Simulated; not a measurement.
Ge$_{4}$H$_{11}$ClO: geometry relaxation

- system: Ge$_{4}$H$_{11}$ClO
- method: RKS PBE0-D4/def2-SVP

The input holds or restrains some coordinates. Forces given for the steps count only the free coordinates. Figures and captions count atoms from 1; the log counts them from 0 in places.

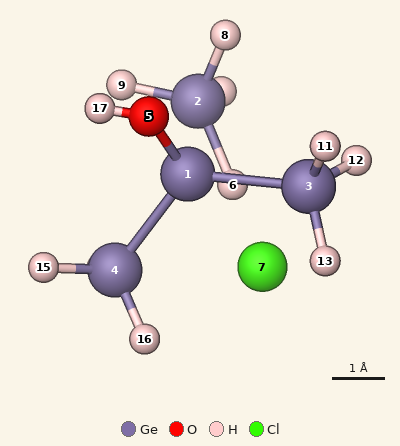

*The structure as given in the input (ball-and-stick view, seen at a tilt; atoms are numbered from 1 in the order of the input). Sticks mark near contacts.*

Key numbers

- outcome: converged under the restraints of the input
- total energy: −240753.3880 eV
- mean-field energy: −240752.8926 eV
- dispersion energy: −0.4954 eV
- SCF solution under orbital rotations: stable
- largest force (length of the vector) at the end, held atoms and coordinates included: 1.224 eV/Å
- dipole moment: 3.00 D
- hardware: 4 CPU threads, shared host
- wall time: 24 s (CPU time 34 s)
- peak memory: 1.1 GiB

Input
```yaml
crystal:
  periodic: [false, false, false]
  atoms:
    - {symbol: Ge, position_ang: [-0.420500, -0.382100, -0.558000]}
    - {symbol: Ge, position_ang: [1.927300, -0.693600, 0.800300]}
    - {symbol: Ge, position_ang: [0.077800, 1.532000, -1.964500]}
    - {symbol: Ge, position_ang: [-1.968700, -0.324600, 1.340800]}
    - {symbol: O, position_ang: [-0.541600, -1.800200, -1.611900]}
    - {symbol: H, position_ang: [0.973200, 0.754500, 1.005500]}
    - {symbol: Cl, position_ang: [-0.081300, 2.094100, 1.113500]}
    - {symbol: H, position_ang: [2.762700, -1.099600, -0.389200]}
    - {symbol: H, position_ang: [1.602600, -2.036100, 1.421800]}
    - {symbol: H, position_ang: [3.012700, -0.231500, 1.742800]}
    - {symbol: H, position_ang: [0.115400, 1.154100, -3.430300]}
    - {symbol: H, position_ang: [1.407900, 2.140000, -1.629600]}
    - {symbol: H, position_ang: [-0.991700, 2.577300, -1.822300]}
    - {symbol: H, position_ang: [-1.265200, -0.331600, 2.663200]}
    - {symbol: H, position_ang: [-2.873100, -1.554600, 1.341400]}
    - {symbol: H, position_ang: [-2.893900, 0.851500, 1.270100]}
    - {symbol: H, position_ang: [-0.843600, -2.649500, -1.293400]}
basis:
  gaussian: {orbitals: def2-SVP}
hamiltonian: {xc: pbe0, dispersion: d4}
relax: {f_tol: 0.04, max_steps: 150, escape_saddle: false, constraints: [{distance: [0, 6]}, {distance: [1, 5]}, {distance: [0, 1]}, {distance: [5, 6]}]}
```

Command:
```bash
dft run in.yaml --threads 4 --pin off --events-out ev --progress --plain --max-ram 66560MiB --backend cuda --devices 0, --max-vram 37GiB
```

The program's output
```
Functional definition: PBE0
  name "PBE0"
  cite "Adamo & Barone, J. Chem. Phys. 110, 6158 (1999) doi:10.1063/1.478522"
  cite "Perdew, Burke & Ernzerhof, Phys. Rev. Lett. 77, 3865 (1996) doi:10.1103/PhysRevLett.77.3865"
  parent pbe
  parameter a = 0.25
  parameter kappa = 0.804
  parameter beta = 0.06672455060314922
  exchange = (1 - a)*pbe_x(kappa = kappa, mu = beta*pi^2/3) + a*exact_x
  correlation = pbe_c(beta = beta)
2276 factors; integrals over basis functions are off by at most 3.4e-4 eV
mean field evaluation 1: about -240747.3495 eV, gradient 5.4e1 eV
mean field evaluation 2: about -240724.5042 eV, gradient 1.2e2 eV
mean field evaluation 4: about -240752.0972 eV, gradient 8.7e0 eV
mean field evaluation 8: about -240752.3229 eV, gradient 5.3e-1 eV
mean field evaluation 16: about -240752.3235 eV, gradient 6.2e-5 eV
mean field -240752.32346910 eV, -8847.4846997035 hartree, gradient 6.1e-5 eV, S^2 0.000000; 0 other end points of the search recorded, 0 dependent functions left out
the calculation of the forces begins
reference -240752.32350807 eV, -8847.4847011358 hartree; 82, 82 occupied and 133, 133 virtual orbitals, 2276 factors
relax step   1: F+E_penalty+E_count = -240752.82092634 eV  Δ(F+E_penalty+E_count) = +0.000e0 eV  max|allowed force component| = 7.452e-1 eV/Å  Δτ_max = 0.0000 Å  (29 SCF iters, accepted)
  distance Ge 0 - Cl 6 held at 3.006748 Å   reaction = -2.2963e-2 eV/Å
  distance Ge 1 - H 5 held at 1.746255 Å   reaction = -7.7215e-1 eV/Å
  distance Ge 0 - Ge 1 held at 2.730234 Å   reaction = +2.7992e-1 eV/Å
  distance H 5 - Cl 6 held at 1.708263 Å   reaction = +6.4189e-1 eV/Å
these checks for a lower state are left out or cut short: starts, cluster_reference, orbital_swaps, neighbouring_geometries, increment
2276 factors; integrals over basis functions are off by at most 4.0e-4 eV
mean field -240752.76792858 eV, -8847.5010332882 hartree, gradient 1.1e-5 eV, S^2 0.000000; 0 other end points of the search recorded, 0 dependent functions left out
[... from here on the field's lines of each further geometry are left out, up to the last ...]
relax step   2: F+E_penalty+E_count = -240753.26593878 eV  Δ(F+E_penalty+E_count) = -4.450e-1 eV  max|allowed force component| = 5.517e-1 eV/Å  Δτ_max = 0.2000 Å  (31 SCF iters, accepted)
relax step   3: F+E_penalty+E_count = -240753.33156823 eV  Δ(F+E_penalty+E_count) = -6.563e-2 eV  max|allowed force component| = 9.575e-1 eV/Å  Δτ_max = 0.1945 Å  (31 SCF iters, accepted)
relax step   4: F+E_penalty+E_count = -240753.33704544 eV  Δ(F+E_penalty+E_count) = -5.477e-3 eV  max|allowed force component| = 1.049e0 eV/Å  Δτ_max = 0.1947 Å  (31 SCF iters, accepted)
relax step   5: F+E_penalty+E_count = -240753.33008884 eV  Δ(F+E_penalty+E_count) = +6.957e-3 eV  max|allowed force component| = 6.183e-1 eV/Å  Δτ_max = 0.1999 Å  (31 SCF iters, rejected (line search))
relax step   6: F+E_penalty+E_count = -240753.37695141 eV  Δ(F+E_penalty+E_count) = -3.991e-2 eV  max|allowed force component| = 2.722e-1 eV/Å  Δτ_max = 0.0979 Å  (31 SCF iters, accepted)
relax step   7: F+E_penalty+E_count = -240753.38508399 eV  Δ(F+E_penalty+E_count) = -8.133e-3 eV  max|allowed force component| = 4.865e-2 eV/Å  Δτ_max = 0.1000 Å  (30 SCF iters, accepted)
relax step   8: F+E_penalty+E_count = -240753.38716785 eV  Δ(F+E_penalty+E_count) = -2.084e-3 eV  max|allowed force component| = 6.442e-2 eV/Å  Δτ_max = 0.0775 Å  (31 SCF iters, accepted)
the calculation of the forces begins
reference -240752.89256882 eV, -8847.5056137325 hartree; 82, 82 occupied and 133, 133 virtual orbitals, 2276 factors
relax step   9: F+E_penalty+E_count = -240753.38795526 eV  Δ(F+E_penalty+E_count) = -7.874e-4 eV  max|allowed force component| = 2.808e-2 eV/Å  Δτ_max = 0.0226 Å  (31 SCF iters, accepted)
```

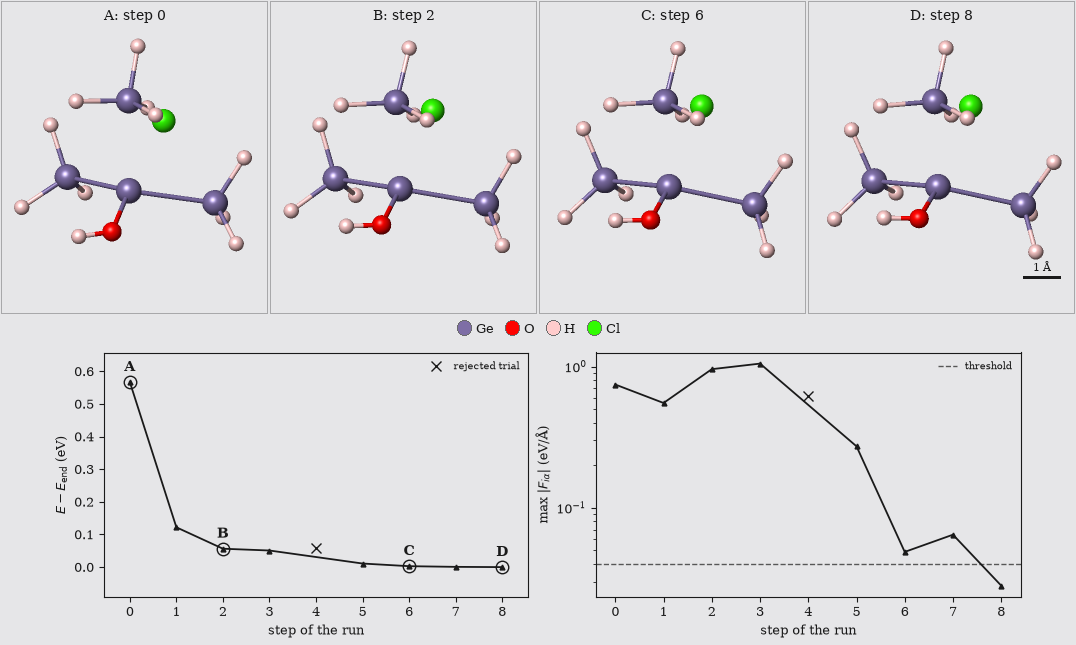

*Frames of the restrained relaxation (ball-and-stick view, seen at a tilt) above the curves, on which the letters mark them (the first geometry is step 0 here and step 1 in the log).*

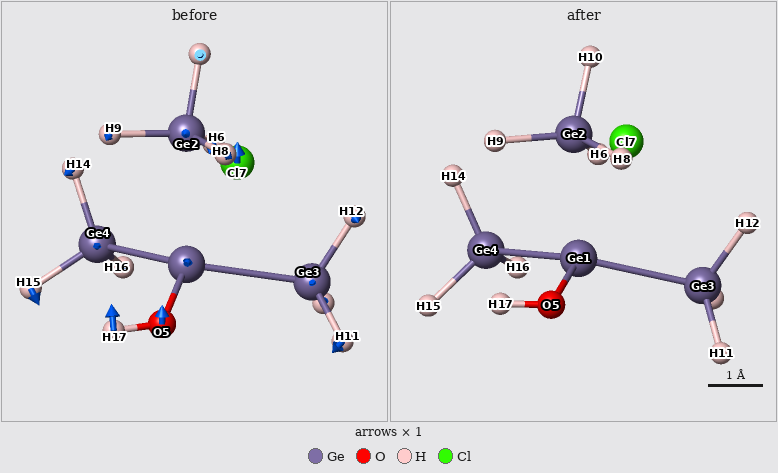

*Before (left) and after (right) the restrained relaxation, at one scale (ball-and-stick view, seen at a tilt). The blue arrows give the displacements, at true length.*

Over 8 geometry steps the energy falls by 0.567 eV. The largest force component goes from 0.75 to 0.028 eV/Å. The line search rejected the trial step at point 4 (counted from 0) and went back. The atom that moves furthest after the best rigid fit is H17 (0.51 Å). By element the largest moves are H 0.51 Å, Cl 0.43 Å, O 0.37 Å, Ge 0.17 Å. Among the contacts that change: Ge3–H12 1.500 → 1.534 Å, Ge2–H10 1.510 → 1.537 Å, Ge1–O5 1.771 → 1.796 Å, Ge4–H15 1.527 → 1.549 Å. Among the angles that change: H8–Ge2–H10 100.2° → 110.2°, H9–Ge2–H10 99.7° → 109.4°, Ge1–O5–H17 122.3° → 113.0°. (Atoms are counted from 1 in the order of the input.)

```
  distance Ge 0 - Cl 6 held at 3.006748 Å   reaction = +6.0598e-2 eV/Å
  distance Ge 1 - H 5 held at 1.746255 Å   reaction = -7.1906e-1 eV/Å
  distance Ge 0 - Ge 1 held at 2.730234 Å   reaction = +3.6710e-1 eV/Å
  distance H 5 - Cl 6 held at 1.708263 Å   reaction = +5.2487e-1 eV/Å
2276 factors; integrals over basis functions are off by at most 5.2e-4 eV
mean field -240752.89253024 eV, -8847.5056123146 hartree, gradient 1.3e-5 eV, S^2 0.000000; 1 other end points of the search recorded, 0 dependent functions left out
the calculation of the forces begins
reference -240752.89256882 eV, -8847.5056137325 hartree; 82, 82 occupied and 133, 133 virtual orbitals, 2276 factors
Total energy: -240753.38799384 eV, -8847.5238202661 hartree
Atom 0 at    -0.393629    -0.242604    -0.463486 Å, force     0.343012    -0.026381     0.197278 eV/Å
Atom 1 at     1.985373    -0.809092     0.750441 Å, force     0.128572    -0.485644    -0.194317 eV/Å
Atom 2 at     0.005421     1.580903    -2.008856 Å, force     0.001948     0.021791    -0.017066 eV/Å
Atom 3 at    -2.081496    -0.310062     1.286245 Å, force    -0.027897    -0.002119     0.015539 eV/Å
Atom 4 at    -0.253763    -1.782040    -1.377048 Å, force    -0.024711    -0.028077     0.023135 eV/Å
Atom 5 at     0.904810     0.559220     0.847986 Å, force    -0.639749     1.026281     0.185749 eV/Å
Atom 6 at     0.275255     2.069630     1.338376 Å, force     0.187155    -0.511005    -0.183823 eV/Å
Atom 7 at     2.787093    -1.047450    -0.537018 Å, force     0.003243     0.009643    -0.006461 eV/Å
Atom 8 at     1.527243    -2.151062     1.349918 Å, force     0.001831    -0.007640     0.004914 eV/Å
Atom 9 at     2.845195    -0.057662     1.779879 Å, force    -0.002909    -0.000534     0.004784 eV/Å
Atom 10 at    -0.185424     1.037766    -3.440136 Å, force    -0.000270     0.004453     0.018321 eV/Å
Atom 11 at     1.447928     2.065641    -1.818419 Å, force    -0.018097    -0.006875    -0.004710 eV/Å
Atom 12 at    -1.011786     2.689920    -1.715107 Å, force     0.014021    -0.017496    -0.003168 eV/Å
Atom 13 at    -1.392996    -0.508777     2.642241 Å, force    -0.004236     0.000866    -0.015382 eV/Å
Atom 14 at    -2.995207    -1.527400     1.000171 Å, force     0.012550     0.016877     0.003304 eV/Å
Atom 15 at    -2.905491     0.981115     1.239544 Å, force     0.010022    -0.014027    -0.002660 eV/Å
Atom 16 at    -0.558524    -2.547947    -0.874534 Å, force     0.015513     0.019888    -0.025438 eV/Å
Dipole moment:    -0.138361    -0.587495    -0.159405 e Å
```

Trajectory as extended XYZ (Å, eV, eV/Å), 6 of the 9 frames kept, from step=1 to step=9
```
17
Properties=species:S:1:pos:R:3:forces:R:3 step=1 energy=-240752.82093
Ge   -0.4205   -0.3821   -0.5580    0.0386   0.2455   0.4432
Ge    1.9273   -0.6936    0.8003    0.1229  -0.7718  -0.2630
Ge    0.0778    1.5320   -1.9645   -0.0514  -0.1058  -0.1066
Ge   -1.9687   -0.3246    1.3408   -0.0690  -0.3077  -0.2208
O    -0.5416   -1.8002   -1.6119    0.3538   0.2815  -0.3825
H     0.9732    0.7545    1.0055   -1.0938   0.8825  -0.2232
Cl   -0.0813    2.0941    1.1135    0.7794  -0.2853   0.3151
H     2.7627   -1.0996   -0.3892    0.2031   0.0236  -0.7452
H     1.6026   -2.0361    1.4218   -0.4508  -0.4773   0.2757
H     3.0127   -0.2315    1.7428    0.2352   0.6573   0.4913
H     0.1154    1.1541   -3.4303   -0.0010  -0.4042  -0.5060
H     1.4079    2.1400   -1.6296    0.5868   0.1013   0.2635
H    -0.9917    2.5773   -1.8223   -0.5464   0.3115   0.2069
H    -1.2652   -0.3316    2.6632    0.5035  -0.0202   0.4928
H    -2.8731   -1.5546    1.3414   -0.1356  -0.4949  -0.1985
H    -2.8939    0.8515    1.2701   -0.3214   0.6176  -0.2355
H    -0.8436   -2.6495   -1.2934   -0.1538  -0.2535   0.3928
17
Properties=species:S:1:pos:R:3:forces:R:3 step=3 energy=-240753.33157
Ge   -0.4222   -0.2605   -0.5096    0.1295  -0.0115   0.3553
Ge    1.9389   -0.7983    0.7514    0.3646  -0.5864  -0.1355
Ge    0.0635    1.5957   -1.9986   -0.0229  -0.0336  -0.0113
Ge   -2.0265   -0.3326    1.3334    0.0274   0.0336  -0.0498
O    -0.4075   -1.7566   -1.4840   -0.1646  -0.9575   0.2754
H     0.8860    0.5910    0.8546   -0.6987   1.0420   0.1392
Cl    0.1697    2.0825    1.2795    0.3145  -0.5068  -0.1139
H     2.7295   -1.1021   -0.5438   -0.0752   0.0254   0.1415
H     1.4789   -2.1235    1.4109    0.0444   0.1233  -0.0757
H     2.8719   -0.0553    1.7479   -0.1921  -0.0779  -0.1625
H     0.0810    1.0546   -3.4458   -0.0204   0.0244   0.0536
H     1.4414    2.1486   -1.6163   -0.0280   0.0020  -0.0510
H    -1.0535    2.6335   -1.8175    0.0518  -0.0129  -0.0204
H    -1.2335   -0.3522    2.6459   -0.0628  -0.0192  -0.0047
H    -2.8617   -1.6346    1.2223    0.0310   0.0458  -0.0424
H    -2.9432    0.8924    1.2117    0.0018  -0.0437   0.0394
H    -0.7125   -2.5824   -1.0419    0.2996   0.9530  -0.3372
17
Properties=species:S:1:pos:R:3:forces:R:3 step=4 energy=-240753.33704
Ge   -0.4431   -0.2406   -0.4922    0.5493  -0.0998   0.1945
Ge    1.9314   -0.8287    0.7202    0.2934  -0.5021  -0.1202
Ge    0.0438    1.6028   -1.9948   -0.0156   0.0188  -0.0248
Ge   -2.0568   -0.3132    1.3337   -0.0354  -0.0120   0.0134
O    -0.2271   -1.7729   -1.4124   -0.7365  -0.9644   0.5283
H     0.8824    0.5634    0.8257   -0.6584   0.9576   0.1313
Cl    0.2403    2.0727    1.3028    0.1595  -0.4500  -0.1396
H     2.7223   -1.1271   -0.5711   -0.0776   0.0474   0.1044
H     1.4665   -2.1486    1.3777    0.0213   0.0974  -0.0469
H     2.8293   -0.0548    1.7156   -0.0730  -0.0871  -0.0785
H     0.0513    1.0535   -3.4381   -0.0311   0.0102   0.0384
H     1.4270    2.1585   -1.6339   -0.0364  -0.0236  -0.0328
H    -1.0615    2.6546   -1.8233    0.0395  -0.0161  -0.0102
H    -1.2808   -0.3482    2.6569   -0.0400  -0.0199  -0.0457
H    -2.8829   -1.6170    1.1938    0.0069   0.0379  -0.0259
H    -2.9835    0.9063    1.2314    0.0359  -0.0428   0.0009
H    -0.6586   -2.5607   -0.9918    0.5983   1.0486  -0.4864
17
Properties=species:S:1:pos:R:3:forces:R:3 step=6 energy=-240753.37695
Ge   -0.3998   -0.2266   -0.4690    0.2841  -0.1590   0.1731
Ge    1.9732   -0.8151    0.7463    0.1368  -0.5441  -0.2145
Ge    0.0306    1.5970   -2.0093    0.0130   0.0042   0.0213
Ge   -2.0635   -0.3229    1.3072    0.0269   0.0315  -0.0062
O    -0.2891   -1.7658   -1.3941   -0.1303  -0.1552   0.1287
H     0.9013    0.5602    0.8434   -0.5928   1.0137   0.2097
Cl    0.2813    2.0695    1.3488    0.1562  -0.4791  -0.1943
H     2.7426   -1.0936   -0.5554   -0.0008   0.0073   0.0254
H     1.4938   -2.1369    1.3784    0.0185   0.0235  -0.0140
H     2.8774   -0.0722    1.7453   -0.0365   0.0125  -0.0153
H    -0.0285    1.0260   -3.4393   -0.0133  -0.0012  -0.0046
H     1.4269    2.1542   -1.7148    0.0020  -0.0083  -0.0183
H    -1.0560    2.6604   -1.8113    0.0034  -0.0073   0.0120
H    -1.3382   -0.4062    2.6542   -0.0167  -0.0145   0.0017
H    -2.9001   -1.6076    1.0978   -0.0048   0.0031  -0.0193
H    -2.9707    0.9084    1.2121    0.0039   0.0005   0.0061
H    -0.6812   -2.5288   -0.9400    0.1504   0.2722  -0.0915
17
Properties=species:S:1:pos:R:3:forces:R:3 step=7 energy=-240753.38508
Ge   -0.3957   -0.2391   -0.4655    0.3536  -0.0058   0.2033
Ge    1.9788   -0.8189    0.7510    0.1191  -0.4660  -0.2030
Ge    0.0217    1.5860   -2.0072   -0.0253  -0.0092   0.0117
Ge   -2.0679   -0.3143    1.3014   -0.0117  -0.0032  -0.0303
O    -0.2904   -1.7638   -1.4058   -0.0077  -0.0486   0.0117
H     0.9086    0.5574    0.8502   -0.6671   1.0648   0.1903
Cl    0.2793    2.0678    1.3410    0.1984  -0.5334  -0.1870
H     2.7773   -1.0761   -0.5358   -0.0032  -0.0040   0.0093
H     1.5282   -2.1464    1.3881    0.0023   0.0003  -0.0174
H     2.8342   -0.0343    1.7584    0.0270  -0.0153   0.0135
H    -0.1283    1.0224   -3.4345    0.0020   0.0112  -0.0006
H     1.4479    2.1045   -1.7884   -0.0187  -0.0132  -0.0013
H    -1.0292    2.6715   -1.7474    0.0177   0.0044  -0.0025
H    -1.3706   -0.4782    2.6570   -0.0069   0.0023  -0.0179
H    -2.9496   -1.5574    1.0291   -0.0061   0.0060   0.0128
H    -2.9267    0.9530    1.2340    0.0120  -0.0067   0.0103
H    -0.6176   -2.5342   -0.9255    0.0143   0.0164  -0.0031
17
Properties=species:S:1:pos:R:3:forces:R:3 step=9 energy=-240753.38796
Ge   -0.3936   -0.2426   -0.4635    0.3430  -0.0264   0.1973
Ge    1.9854   -0.8091    0.7504    0.1286  -0.4856  -0.1943
Ge    0.0054    1.5809   -2.0089    0.0019   0.0218  -0.0171
Ge   -2.0815   -0.3101    1.2862   -0.0279  -0.0021   0.0155
O    -0.2538   -1.7820   -1.3770   -0.0247  -0.0281   0.0231
H     0.9048    0.5592    0.8480   -0.6397   1.0263   0.1857
Cl    0.2753    2.0696    1.3384    0.1872  -0.5110  -0.1838
H     2.7871   -1.0474   -0.5370    0.0032   0.0096  -0.0065
H     1.5272   -2.1511    1.3499    0.0018  -0.0076   0.0049
H     2.8452   -0.0577    1.7799   -0.0029  -0.0005   0.0048
H    -0.1854    1.0378   -3.4401   -0.0003   0.0045   0.0183
H     1.4479    2.0656   -1.8184   -0.0181  -0.0069  -0.0047
H    -1.0118    2.6899   -1.7151    0.0140  -0.0175  -0.0032
H    -1.3930   -0.5088    2.6422   -0.0042   0.0009  -0.0154
H    -2.9952   -1.5274    1.0002    0.0126   0.0169   0.0033
H    -2.9055    0.9811    1.2395    0.0100  -0.0140  -0.0027
H    -0.5585   -2.5479   -0.8745    0.0155   0.0199  -0.0254
```

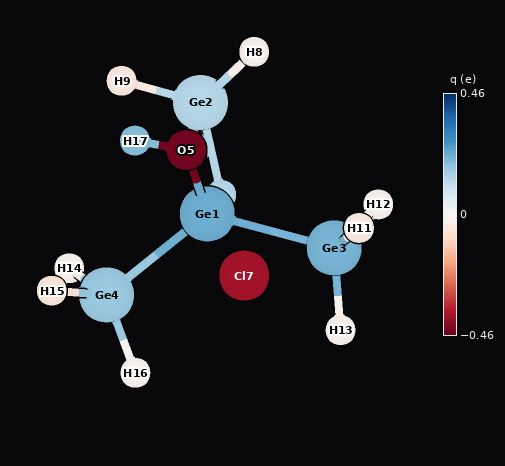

*Mulliken charges, as the colour of each atom (ball-and-stick view, seen at a tilt; atoms are numbered from 1 in the order of the input).*

By element: Ge +0.13 to +0.22, O −0.44, H −0.06 to +0.20 and Cl −0.38 e.

Hardware used: one NVIDIA H100 GPU, with 4 threads of AMD EPYC 7R13. The machine and GPU were shared, and the program was a development build.
